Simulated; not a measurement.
## Amorphous poly(vinylidene fluoride) (as short chains C8F6H12) at 500 K (78 atoms) in motion

How do the atoms of amorphous poly(vinylidene fluoride) (as short chains C8F6H12) at 500 K (78 atoms) move, and what local order do they keep?

Method: Kohn-Sham DFT, PBE+D3(BJ), PAW (set soft_2), plane waves.

### 1. Starting point

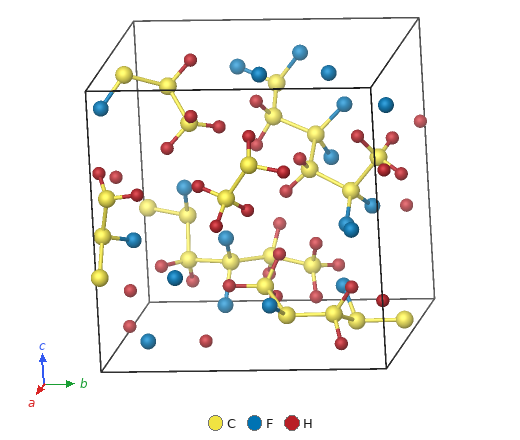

The starting structure, seen slightly off an axis (carbon yellow, fluorine blue, hydrogen red). Bonds to atoms that aren't drawn are left out. Some periodic images of atoms are drawn too.

The cell holds 78 atoms: 24 C, 18 F and 36 H. Cell: a = 9.169 Å, b = 9.169 Å, c = 9.169 Å, α = 90.0°, β = 90.0°, γ = 90.0°. 3 poly(vinylidene fluoride) chains of 3 units with methyl end groups placed at random, at 1.44 g/cm³; overlaps pushed apart, then 20 ps at 800 K with MMFF94 bonds, angles, torsions, charges and radii (Halgren, J. Comput. Chem. 17, 490 (1996)) in harmonic and 12-6 forms. Snapshot after 30 ps at 500 K and fixed volume.

Before any run, some limits are plain. The network of contacts between molecules at the start is that of the classical potential that made the cell. The density was typed from a rule of thumb and may lie off the real one at this temperature. Sampling is at Γ alone, for a cell whose shortest periodic width is 9 Å.

### 2. Dynamics at 500 K

A Nosé–Hoover thermostat steers the temperature while disturbing the dynamics little. The time step is 0.5 fs, short enough for the stretching of bonds to hydrogen.

The input, input.yaml:

```yaml
crystal:
  lattice:
    - [9.16861, 0.0, 0.0]
    - [0.0, 9.16861, 0.0]
    - [0.0, 0.0, 9.16861]
  atoms:
    - { symbol: C, position: [0.19551, 0.61423, 0.1719] }
    - { symbol: C, position: [0.13047, 0.461, 0.19125] }
    - { symbol: C, position: [0.22174, 0.33361, 0.19519] }
    - { symbol: F, position: [0.30285, 0.32141, 0.06092] }
    - { symbol: F, position: [0.32484, 0.34055, 0.30408] }
    - { symbol: C, position: [0.16239, 0.17628, 0.18957] }
    - { symbol: C, position: [0.0657, 0.16327, 0.32306] }
    - { symbol: F, position: [0.96491, 0.27107, 0.32363] }
    - { symbol: F, position: [0.1556, 0.17391, 0.44423] }
    - { symbol: C, position: [0.99969, 0.01335, 0.33546] }
    - { symbol: C, position: [0.88488, 0.0103, 0.4546] }
    - { symbol: F, position: [0.83205, 0.87386, 0.45425] }
    - { symbol: F, position: [0.77431, 0.09867, 0.41254] }
    - { symbol: C, position: [0.93663, 0.0426, 0.60075] }
    - { symbol: H, position: [0.11593, 0.69162, 0.15286] }
    - { symbol: H, position: [0.25782, 0.64262, 0.26525] }
    - { symbol: H, position: [0.268, 0.63469, 0.0781] }
    - { symbol: H, position: [0.04949, 0.43479, 0.10799] }
    - { symbol: H, position: [0.06252, 0.48345, 0.2889] }
    - { symbol: H, position: [0.09189, 0.17292, 0.09642] }
    - { symbol: H, position: [0.24892, 0.09457, 0.18872] }
    - { symbol: H, position: [0.10225, 0.93898, 0.35887] }
    - { symbol: H, position: [0.95058, 0.99198, 0.23075] }
    - { symbol: H, position: [0.03632, 0.99152, 0.64026] }
    - { symbol: H, position: [0.85188, 0.00397, 0.67076] }
    - { symbol: H, position: [0.96148, 0.15366, 0.61893] }
    - { symbol: C, position: [0.90592, 0.45473, 0.58951] }
    - { symbol: C, position: [0.9385, 0.54675, 0.71498] }
    - { symbol: C, position: [0.08199, 0.50373, 0.79433] }
    - { symbol: F, position: [0.10025, 0.5951, 0.90558] }
    - { symbol: F, position: [0.07994, 0.36965, 0.85361] }
    - { symbol: C, position: [0.22715, 0.51268, 0.71113] }
    - { symbol: C, position: [0.25312, 0.66242, 0.65203] }
    - { symbol: F, position: [0.24776, 0.7674, 0.75641] }
    - { symbol: F, position: [0.15668, 0.69446, 0.54633] }
    - { symbol: C, position: [0.39824, 0.66025, 0.56427] }
    - { symbol: C, position: [0.43867, 0.8084, 0.49624] }
    - { symbol: F, position: [0.33045, 0.86058, 0.41467] }
    - { symbol: F, position: [0.5591, 0.80816, 0.40642] }
    - { symbol: C, position: [0.46731, 0.91655, 0.62123] }
    - { symbol: H, position: [0.82178, 0.51212, 0.52538] }
    - { symbol: H, position: [0.86844, 0.35216, 0.62454] }
    - { symbol: H, position: [0.9947, 0.43113, 0.51302] }
    - { symbol: H, position: [0.84808, 0.53578, 0.79461] }
    - { symbol: H, position: [0.93951, 0.66737, 0.68928] }
    - { symbol: H, position: [0.31448, 0.47126, 0.78741] }
    - { symbol: H, position: [0.2267, 0.44745, 0.61086] }
    - { symbol: H, position: [0.38677, 0.57155, 0.48416] }
    - { symbol: H, position: [0.49797, 0.64618, 0.62648] }
    - { symbol: H, position: [0.52637, 0.00382, 0.57595] }
    - { symbol: H, position: [0.36345, 0.94983, 0.66351] }
    - { symbol: H, position: [0.52673, 0.85814, 0.71119] }
    - { symbol: C, position: [0.65471, 0.29392, 0.79721] }
    - { symbol: C, position: [0.57723, 0.21261, 0.91015] }
    - { symbol: C, position: [0.65112, 0.07488, 0.97037] }
    - { symbol: F, position: [0.7683, 0.12894, 0.05052] }
    - { symbol: F, position: [0.71776, 0.99872, 0.86815] }
    - { symbol: C, position: [0.54196, 0.99006, 0.06093] }
    - { symbol: C, position: [0.5547, 0.82456, 0.06224] }
    - { symbol: F, position: [0.46207, 0.76857, 0.16513] }
    - { symbol: F, position: [0.51834, 0.76786, 0.93549] }
    - { symbol: C, position: [0.69682, 0.77164, 0.12246] }
    - { symbol: C, position: [0.71, 0.60915, 0.12303] }
    - { symbol: F, position: [0.83702, 0.57405, 0.18954] }
    - { symbol: F, position: [0.72781, 0.56209, 0.98445] }
    - { symbol: C, position: [0.58903, 0.51686, 0.19728] }
    - { symbol: H, position: [0.76142, 0.32056, 0.84716] }
    - { symbol: H, position: [0.6796, 0.21661, 0.7144] }
    - { symbol: H, position: [0.58727, 0.38592, 0.76582] }
    - { symbol: H, position: [0.57354, 0.29596, 0.00085] }
    - { symbol: H, position: [0.46588, 0.18698, 0.87549] }
    - { symbol: H, position: [0.43182, 0.00561, 0.02162] }
    - { symbol: H, position: [0.54295, 0.03497, 0.17611] }
    - { symbol: H, position: [0.78429, 0.80792, 0.0382] }
    - { symbol: H, position: [0.71319, 0.84233, 0.22135] }
    - { symbol: H, position: [0.62516, 0.39755, 0.20955] }
    - { symbol: H, position: [0.48689, 0.53461, 0.13527] }
    - { symbol: H, position: [0.56763, 0.56882, 0.30582] }
kpoints:
  mp_grid: { grid: [1, 1, 1] }
hamiltonian:
  xc: pbe
  dispersion: d3bj
scf:
  occupations: { method: fermi_dirac, width: 0.05 }
output:
  forces: true
md:
  timestep: 0.5
  n_steps: 200
  ensemble: nvt_nose_hoover
  temperature: 500
  initial_velocities: maxwell_boltzmann
  seed: 5327
```

Command:

```bash
$ dft run input.yaml --threads 4 --pin off --max-ram 8192MiB --backend cpu --events-out ev --progress --plain --runs-dir out
```

Numbers of over 12 decimals in the logs are rounded to 6 here.

The log of the run:

```text
Warning: md: disabling space-group detection — thermal motion breaks the input geometry's symmetry, so no spatial operation reduces the k-mesh or symmetrises the density; time reversal is kept, so that k and −k are solved as one point where they differ and the mesh holds both, and exact exchange and, on two spinor components, a DFT+U term hold to it where the run has them: [...]
Engine: dft, aarch64-unknown-linux-gnu
Pseudopotentials: kind: paw
Pseudopotential: C, paw, valence charge 4, recommended cutoff 420 eV (normal), C.paw
Pseudopotential: F, paw, valence charge 7, recommended cutoff 420 eV (normal), F.paw
Pseudopotential: H, paw, valence charge 1, recommended cutoff 420 eV (normal), H.paw
[... 5 lines on functional and potentials left out ...]
Crystal: 78 atoms, lattice volume = 770.745 Å³
Basis set: ecut = 420 eV, 15155 PW (Γ), exchange–correlation on 128×128×128 points (8 copies of the dense FFT grid, shifted against one another)
Bands: 207, of which v1, the nominal top of the filled ones, is band 129 counted from 1 (128 counted from 0)
Symmetry: 1 space group operations
k-points: 1
[... 7 lines on functional and potentials left out ...]
Initial density: superposition of atomic densities (neutral atoms: chi_scale 0, normalization atom), corrected by the library's trained network
Initial wavefunctions: pseudopotential atomic-orbital guess
Functional: x = pbe(κ = 0.804, μ = 0.219515), c = pbe(β = 0.066725)
SCF iter   1: F=—  HF=-21144.335933 eV  |F-HF|=—  |Δ(HF+E_count)|=         —  Δρ=5.51e-3  dr2=3.29e-1  ethr=1.77e-3  ⟨swp⟩=6.0  Hψ=913  notcnv=0  defer=11
preconditioner: auto → Resta (q_TF=auto, 2.273 Å⁻¹)  ε∞=2.5  [insulator: Δε(μ)=6.066 eV  Ē_g=17.149 eV  σ=0.050 eV  W_gap=1.00  n_scr=170 (ndim 8)  ℏωp=20.8 eV  f_vac=0.269  D(μ)=0.00/eV (n_scr^D=0)  ε∞_Penn≈2.5]
SCF iter   2: F=—  HF=-21144.263797 eV  |F-HF|=—  |Δ(HF+E_count)|=   7.21e-2  Δρ=2.64e-3  dr2=6.12e-2  ethr=1.28e-4  ⟨swp⟩=3.0  Hψ=372  notcnv=0  defer=74
SCF iter   3: F=—  HF=-21144.252536 eV  |F-HF|=—  |Δ(HF+E_count)|=   1.13e-2  Δρ=1.18e-3  dr2=1.41e-2  ethr=2.37e-5  ⟨swp⟩=2.0  Hψ=256  notcnv=0  defer=74
SCF iter   4: F=—  HF=-21144.249623 eV  |F-HF|=—  |Δ(HF+E_count)|=   2.91e-3  Δρ=4.13e-4  dr2=1.40e-3  ethr=5.45e-6  ⟨swp⟩=2.0  Hψ=256  notcnv=0  defer=74
SCF iter   5: F=—  HF=-21144.249414 eV  |F-HF|=—  |Δ(HF+E_count)|=   2.10e-4  Δρ=1.43e-4  dr2=1.74e-4  ethr=5.44e-7  ⟨swp⟩=2.0  Hψ=252  notcnv=0  defer=74
SCF iter   6: F=—  HF=-21144.249374 eV  |F-HF|=—  |Δ(HF+E_count)|=   3.98e-5  Δρ=6.96e-5  dr2=2.72e-5  ethr=6.75e-8  ⟨swp⟩=2.0  Hψ=262  notcnv=0  defer=74
SCF iter   7: F=—  HF=-21144.250503 eV  |F-HF|=—  |Δ(HF+E_count)|=   1.13e-3  Δρ=2.45e-5  dr2=3.48e-6  ethr=1.05e-8  ⟨swp⟩=2.0  Hψ=336  notcnv=0  defer=74
SCF iter   8: F=—  HF=-21144.250501 eV  |F-HF|=—  |Δ(HF+E_count)|=   1.70e-6  Δρ=7.27e-6  dr2=4.34e-7  ethr=1.35e-9  ⟨swp⟩=2.0  Hψ=262  notcnv=0  defer=74
SCF iter   9: F=-21144.250501 eV  HF=-21144.250501 eV  |F-HF|=6.29e-8  |Δ(HF+E_count)|=   3.49e-7  Δρ=2.35e-6  dr2=4.53e-8  ethr=3.02e-11  ⟨swp⟩=5.0  Hψ=600  notcnv=0
SCF 1 converged in 9 iterations: F = -21144.250501 eV  dr2 = 4.53e-8
  greatest PAW one-centre occupation: 0.935 electrons in one spin orbital (limit 2), on the F atom at site 59 (counted from 0), in its partial waves of l = 0
md step     0: t =     0.00 fs  T =   500.0 K  F+E_penalty+E_count = -21144.25050103 eV  E_kin = 4.976510 eV  conserved = -21139.27399107 eV  (9 SCF iters)
[... from here on, the SCF cycles and remarks between the steps are left out ...]
md step     1: t =     0.50 fs  T =   497.9 K  F+E_penalty+E_count = -21144.22856735 eV  E_kin = 4.955597 eV  conserved = -21139.27297043 eV  (8 SCF iters)
md step     2: t =     1.00 fs  T =   496.0 K  F+E_penalty+E_count = -21144.20900878 eV  E_kin = 4.936694 eV  conserved = -21139.27231570 eV  (8 SCF iters)
md step     3: t =     1.50 fs  T =   495.3 K  F+E_penalty+E_count = -21144.20212764 eV  E_kin = 4.930093 eV  conserved = -21139.27203873 eV  (8 SCF iters)
md step     4: t =     2.00 fs  T =   496.4 K  F+E_penalty+E_count = -21144.21253615 eV  E_kin = 4.940501 eV  conserved = -21139.27204490 eV  (8 SCF iters)
md step     5: t =     2.50 fs  T =   499.1 K  F+E_penalty+E_count = -21144.24027473 eV  E_kin = 4.967997 eV  conserved = -21139.27229416 eV  (4 SCF iters)
md step     6: t =     3.00 fs  T =   503.2 K  F+E_penalty+E_count = -21144.28144201 eV  E_kin = 5.008705 eV  conserved = -21139.27276080 eV  (4 SCF iters)
md step     7: t =     3.50 fs  T =   507.9 K  F+E_penalty+E_count = -21144.32878564 eV  E_kin = 5.055497 eV  conserved = -21139.27331845 eV  (4 SCF iters)
md step     8: t =     4.00 fs  T =   512.4 K  F+E_penalty+E_count = -21144.37369049 eV  E_kin = 5.099953 eV  conserved = -21139.27376912 eV  (3 SCF iters)
md step     9: t =     4.50 fs  T =   515.9 K  F+E_penalty+E_count = -21144.40903250 eV  E_kin = 5.135029 eV  conserved = -21139.27403040 eV  (4 SCF iters)
md step    10: t =     5.00 fs  T =   518.1 K  F+E_penalty+E_count = -21144.43040947 eV  E_kin = 5.156211 eV  conserved = -21139.27421233 eV  (8 SCF iters)
md step    11: t =     5.50 fs  T =   518.5 K  F+E_penalty+E_count = -21144.43489036 eV  E_kin = 5.160499 eV  conserved = -21139.27438418 eV  (4 SCF iters)
md step    12: t =     6.00 fs  T =   517.0 K  F+E_penalty+E_count = -21144.42045168 eV  E_kin = 5.146113 eV  conserved = -21139.27430027 eV  (4 SCF iters)
md step    13: t =     6.50 fs  T =   514.0 K  F+E_penalty+E_count = -21144.38946057 eV  E_kin = 5.115784 eV  conserved = -21139.27359835 eV  (4 SCF iters)
md step    14: t =     7.00 fs  T =   510.5 K  F+E_penalty+E_count = -21144.35323828 eV  E_kin = 5.080711 eV  conserved = -21139.27240216 eV  (4 SCF iters)
md step    15: t =     7.50 fs  T =   508.2 K  F+E_penalty+E_count = -21144.32965297 eV  E_kin = 5.057960 eV  conserved = -21139.27151600 eV  (4 SCF iters)
md step    16: t =     8.00 fs  T =   508.3 K  F+E_penalty+E_count = -21144.33143921 eV  E_kin = 5.059460 eV  conserved = -21139.27174617 eV  (4 SCF iters)
md step    17: t =     8.50 fs  T =   510.5 K  F+E_penalty+E_count = -21144.35477808 eV  E_kin = 5.081414 eV  conserved = -21139.27307108 eV  (4 SCF iters)
md step    18: t =     9.00 fs  T =   512.9 K  F+E_penalty+E_count = -21144.37966435 eV  E_kin = 5.104658 eV  conserved = -21139.27464696 eV  (4 SCF iters)
md step    19: t =     9.50 fs  T =   513.0 K  F+E_penalty+E_count = -21144.38212538 eV  E_kin = 5.106157 eV  conserved = -21139.27553634 eV  (4 SCF iters)
md step    20: t =    10.00 fs  T =   509.6 K  F+E_penalty+E_count = -21144.34812673 eV  E_kin = 5.072285 eV  conserved = -21139.27533018 eV  (8 SCF iters)
md step    21: t =    10.50 fs  T =   502.9 K  F+E_penalty+E_count = -21144.27992729 eV  E_kin = 5.005048 eV  conserved = -21139.27428496 eV  (4 SCF iters)
md step    22: t =    11.00 fs  T =   494.2 K  F+E_penalty+E_count = -21144.19253456 eV  E_kin = 4.918797 eV  conserved = -21139.27306059 eV  (4 SCF iters)
md step    23: t =    11.50 fs  T =   485.4 K  F+E_penalty+E_count = -21144.10405771 eV  E_kin = 4.831051 eV  conserved = -21139.27225053 eV  (4 SCF iters)
[...]
md step   193: t =    96.50 fs  T =   478.1 K  F+E_penalty+E_count = -21143.90055208 eV  E_kin = 4.758787 eV  conserved = -21139.27233797 eV  (4 SCF iters)
md step   194: t =    97.00 fs  T =   474.3 K  F+E_penalty+E_count = -21143.86026428 eV  E_kin = 4.721007 eV  conserved = -21139.27102518 eV  (4 SCF iters)
md step   195: t =    97.50 fs  T =   473.3 K  F+E_penalty+E_count = -21143.84804815 eV  E_kin = 4.710658 eV  conserved = -21139.27036541 eV  (4 SCF iters)
md step   196: t =    98.00 fs  T =   476.1 K  F+E_penalty+E_count = -21143.87473810 eV  E_kin = 4.738689 eV  conserved = -21139.27025384 eV  (4 SCF iters)
md step   197: t =    98.50 fs  T =   483.0 K  F+E_penalty+E_count = -21143.94195222 eV  E_kin = 4.806849 eV  conserved = -21139.27056915 eV  (4 SCF iters)
md step   198: t =    99.00 fs  T =   493.2 K  F+E_penalty+E_count = -21144.04368536 eV  E_kin = 4.909083 eV  conserved = -21139.27136676 eV  (4 SCF iters)
md step   199: t =    99.50 fs  T =   505.5 K  F+E_penalty+E_count = -21144.16584438 eV  E_kin = 5.031237 eV  conserved = -21139.27271209 eV  (4 SCF iters)
md step   200: t =   100.00 fs  T =   517.5 K  F+E_penalty+E_count = -21144.28584776 eV  E_kin = 5.150895 eV  conserved = -21139.27443689 eV  (8 SCF iters)
SCF converged after 8 iterations
Free energy (F): -21144.285848 eV
Harris-Foulkes:  -21144.285848 eV  (|F-HF|=4.58e-10)
Internal energy: -21144.285848 eV  (E = F + TS)
E sigma→0 (E₀):  -21144.285848 eV
Fermi energy:    1.807881 eV
--- Per-component energies (eV) ---
  E_band       = -2232.723454
  E_kinetic    = 6372.268764
  E_local      = -24158.404683  (includes V_loc(G=0)·N_el)
  E_nonlocal   = 2023.979450
  E_hartree    = 9286.199212
  E_xc         = -2902.834188
  E_vxc        = -3673.073940  (∫ρ·V_xc dr)
  E_paw        = -6007.636352  (= ΣΔE_a)
  E_vpaw       = -1369.878413  (= ΣTr[D̂ρ^β])
  E_aug_tail   = -0.012304  (compensation charges beyond the density's cutoff)
  E_ewald      = -5754.052800
  E_disp       = -3.792946  (pairwise vdW)
  E_smearing   = -0.000000  (= −TS)
  E_closure    = 0.000000  (closes the sum)
  Σ components = -21144.285848   (vs F -21144.285848, Δ=0.00e0)
--- Forces (eV/Å), atoms counted from 1 ---
  atom   1  C      1.07831830    -1.87398454     0.55620769
  atom   2  C     -1.57935732     2.04147125     1.05612269
  atom   3  C      1.22066975    -0.99265951     0.45983961
  atom   4  F     -0.34291797    -0.23853066    -0.48461025
  atom   5  F     -0.91386407    -0.21124340    -0.22128208
  atom   6  C      0.83107317     1.45489301     1.53090582
  atom   7  C     -0.73666014     3.57980587    -0.40885111
  atom   8  F      0.73000237    -1.45807601     0.57507821
  atom   9  F     -0.72222128    -0.53087494    -1.17292715
  atom  10  C      1.18973504    -2.40873239     1.53069774
  atom  11  C     -0.29890232     1.44200642    -0.80802906
  atom  12  F      0.05709127     0.12552089     0.07263215
  atom  13  F     -0.76088749     0.25194235     0.03277687
  atom  14  C     -0.80813947    -0.51860062     0.28651133
[...]
atom  77  H      0.27154001    -0.24510319    -0.14002258
  atom  78  H      0.36870293    -0.28137320     0.49154086
  max |Σ_I F_I| component: 6.26e-5 eV/Å
--- MD trajectory: 200 steps, t = 0.0 → 100.0 fs ---
  final state: T = 517.5 K   F+E_penalty+E_count = -21144.28584776 eV   E_kin = 5.150895 eV
  conserved energy: peak-to-peak 8.001e-3 eV (1.026e-4 eV/atom) over 100.0 fs
```

Run time: 6.7 min. Hardware: 4 threads of Arm Neoverse V1, shared host; peak memory 0.83 GiB; 25 min of CPU time.

Reading the cycles: dr2 is the Hartree energy of the density residual (eV), the measure of convergence; HF is the Harris–Foulkes estimate of the energy, which meets the free energy F at convergence.

The program notes that it switched symmetry off.

Rows from the run:

| time (fs) | T (K) | potential (meV/atom) | conserved (meV/atom) |
| --- | --- | --- | --- |
| 0.0 | 500 | 0.0 | 0.00 |
| 6.5 | 514 | -1.8 | 0.01 |
| 13.5 | 462 | 4.9 | 0.01 |
| 20.0 | 453 | 6.0 | -0.01 |
| 26.5 | 493 | 1.1 | 0.01 |
| 33.5 | 494 | 1.0 | 0.04 |
| 40.0 | 497 | 0.7 | 0.02 |
| 46.5 | 496 | 0.9 | -0.01 |
| 53.5 | 497 | 0.8 | -0.01 |
| 60.0 | 465 | 5.1 | 0.04 |
| 66.5 | 457 | 6.3 | 0.04 |
| 73.5 | 532 | -3.2 | 0.00 |
| 80.0 | 532 | -2.9 | 0.00 |
| 86.5 | 511 | -0.1 | 0.03 |
| 93.5 | 466 | 6.0 | 0.05 |
| 100.0 | 518 | -0.5 | -0.01 |

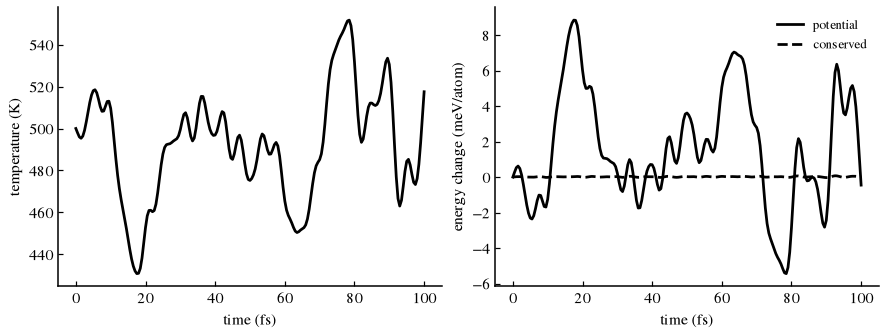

Temperature and energies against time.

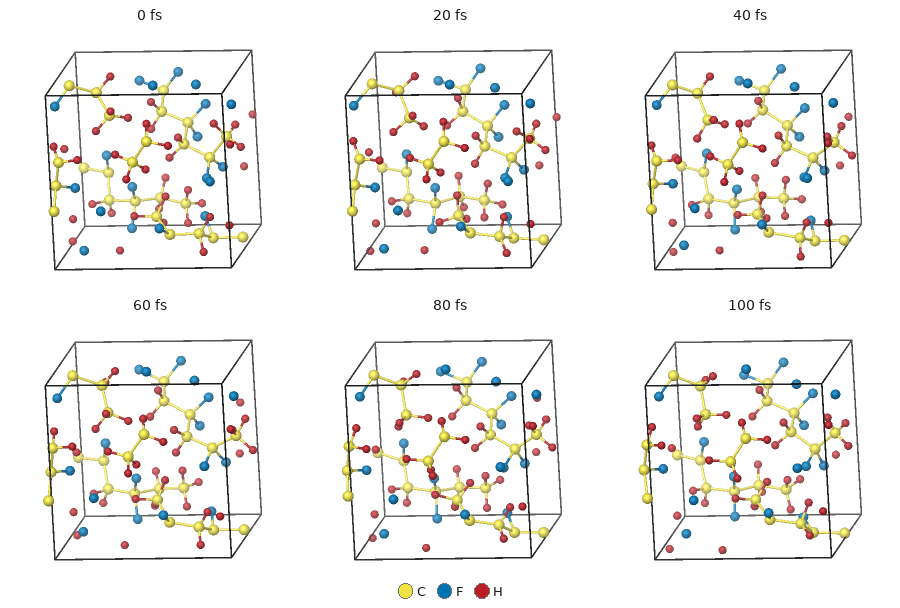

6 frames of the run. Bonds to atoms that aren't drawn are left out.

Mean square displacement from the first frame to the last: C 0.17 Å², F 0.24 Å², H 0.46 Å².

The mean square displacement by time lag:

| time lag (fs) | C (Å²) | F (Å²) | H (Å²) |
| --- | --- | --- | --- |
| 0.5 | 2.9e-5 | 2.0e-5 | 2.6e-4 |
| 6.5 | 0.00423 | 0.00322 | 0.0310 |
| 10.5 | 0.00941 | 0.00803 | 0.0580 |
| 17.0 | 0.0180 | 0.0193 | 0.0943 |
| 23.0 | 0.0245 | 0.0321 | 0.110 |
| 27.0 | 0.0292 | 0.0416 | 0.134 |
| 33.5 | 0.0389 | 0.0575 | 0.182 |
| 39.5 | 0.0499 | 0.0725 | 0.225 |
| 43.5 | 0.0575 | 0.0825 | 0.243 |
| 50.0 | 0.0703 | 0.0988 | 0.281 |

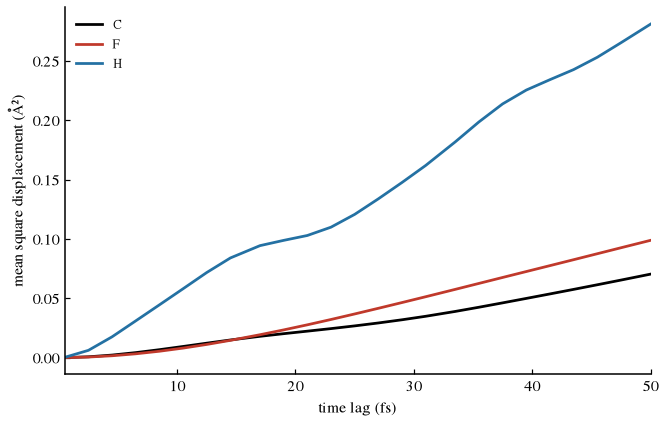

Mean square displacement against time lag.

The drift taken off is the plain mean over atoms, not the centre of mass, so with hydrogen in the cell the heavy atoms' values at short lags are too large.

Over the second half of 100 fs the temperature averages 495 K with swings of 28 K r.m.s. The conserved energy stays within 0.10 meV/atom, peak to peak. From first frame to last H has the largest mean square displacement, 0.46 Å² at the end; the farthest move is 1.17 Å. The run spans 0.10 ps, too short for its means to be equilibrium values.

[end of part 1 of 2]

[Logs are printed without paths, hosts, clocks, repeated set-up lines and the standing remarks that a program may print on its own settings, such as how far it seeks lower states.]

[Hosts, paths, dates, database ids (printed as entryN), source tags and the programs' standing remarks are cut or masked in the printed files.]

[The MMFF94 radii named for the starting cell were scaled by 0.96; in molecules described by MMFF94, hydrogen bound to N, O or S took a small fixed 12-6 site in their place.]
